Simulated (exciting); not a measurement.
Consider SiS2, space group Ibam.

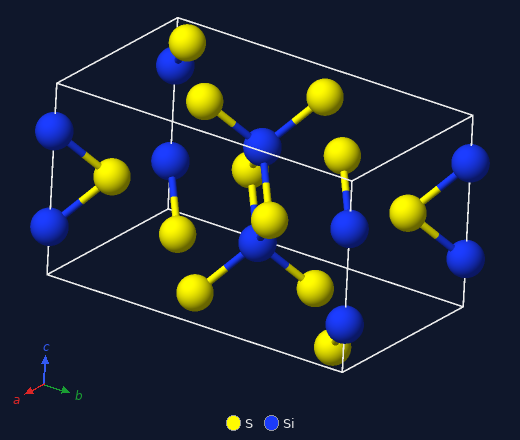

The structure (sulfur yellow, silicon blue). Some periodic images of atoms are drawn too.

```xyz
6
Lattice="-2.7820 4.7725 2.7760 2.7820 -4.7725 2.7760 2.7820 4.7725 -2.7760" Properties=species:S:1:pos:R:3 pbc="T T T"
S     1.1618   -1.1282    2.7760
S     1.6202    5.9007    0.0000
S     1.6202    3.6443    2.7760
S     1.1618    1.1282    0.0000
Si    0.0000    0.0000    1.3880
Si    0.0000    0.0000    4.1640
```

Absorber: atom 1, with 2 Si at 2.13 Å (bent, 81°, site symmetry m). Method: exciting, all-electron LAPW+lo, PBEsol, exchange and screened direct term (singlet BSE), 3×3×2 shifted k points, 49 conduction bands, |G+q| up to 3 bohr⁻¹, full RPA screening with nempty = 86, Lorentzian half width 0.45 eV.

Q: What does the S K spectrum look like, and is there a bound core exciton?

Bound core exciton? Yes on this mesh: the first bright state (over 5 % of the brightest) lies at -1.81 eV from the Kohn–Sham onset and at -1.88 eV from the lowest bare transition of its own mesh. Maxima (height): -1.8 eV (1.00), -0.6 eV (0.97), 4.4 eV (0.49), 7.4 eV (0.33) and 13.2 eV (0.30).

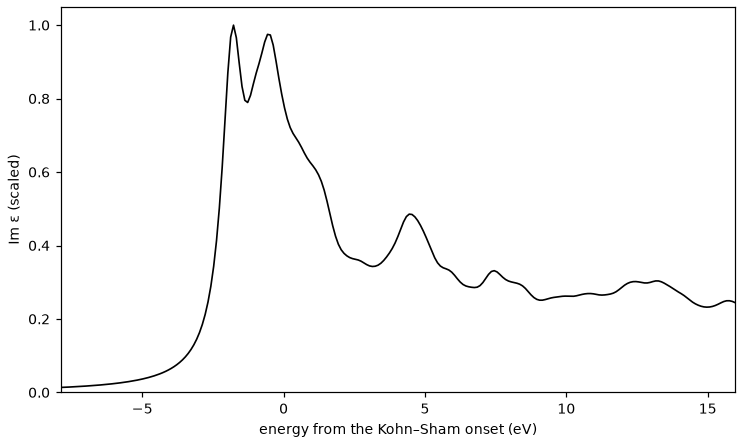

Energy from the Kohn–Sham onset, core level to the lowest empty state found on the meshes used; Im ε in relative units.

Binding energies aren't converged on 18 k points, and fine structure above the first lines is partly noise of the mesh. The kernel cutoff is low for a compact core orbital, so the effect of exchange is a lower bound. The zero comes from the unshifted 3×3×3 ground-state mesh; it is exact only where the band minimum lies on that mesh. The structure is a published determination, not relaxed.

Wall times in the study that this comes from, which may hold more runs than are used here (exciting, PBEsol, LAPW, SiS2, 6 atoms), all on 2 MPI ranks of Arm Neoverse V1, shared host:

| run | k-mesh | empty bands | runs | wall time |
| --- | --- | --- | --- | --- |
| SCF | 3×3×3 | – | 2 | 3.2 to 3.4 min each |
| core-level BSE | 3×3×2 | 49 | 1 | 35 min |

Each time is that of one step. Some steps read the files of earlier runs, which need not all be listed here.

[Banner, clock and machine lines of the logs are left out without a mark of their own.]

[Logs are printed without paths, hosts, clocks, repeated set-up lines and the standing remarks that a program may print on its own settings, such as how far it seeks lower states.]

[Hosts, paths, dates, database ids (printed as entryN), source tags and the programs' standing remarks are cut or masked in the printed files.]
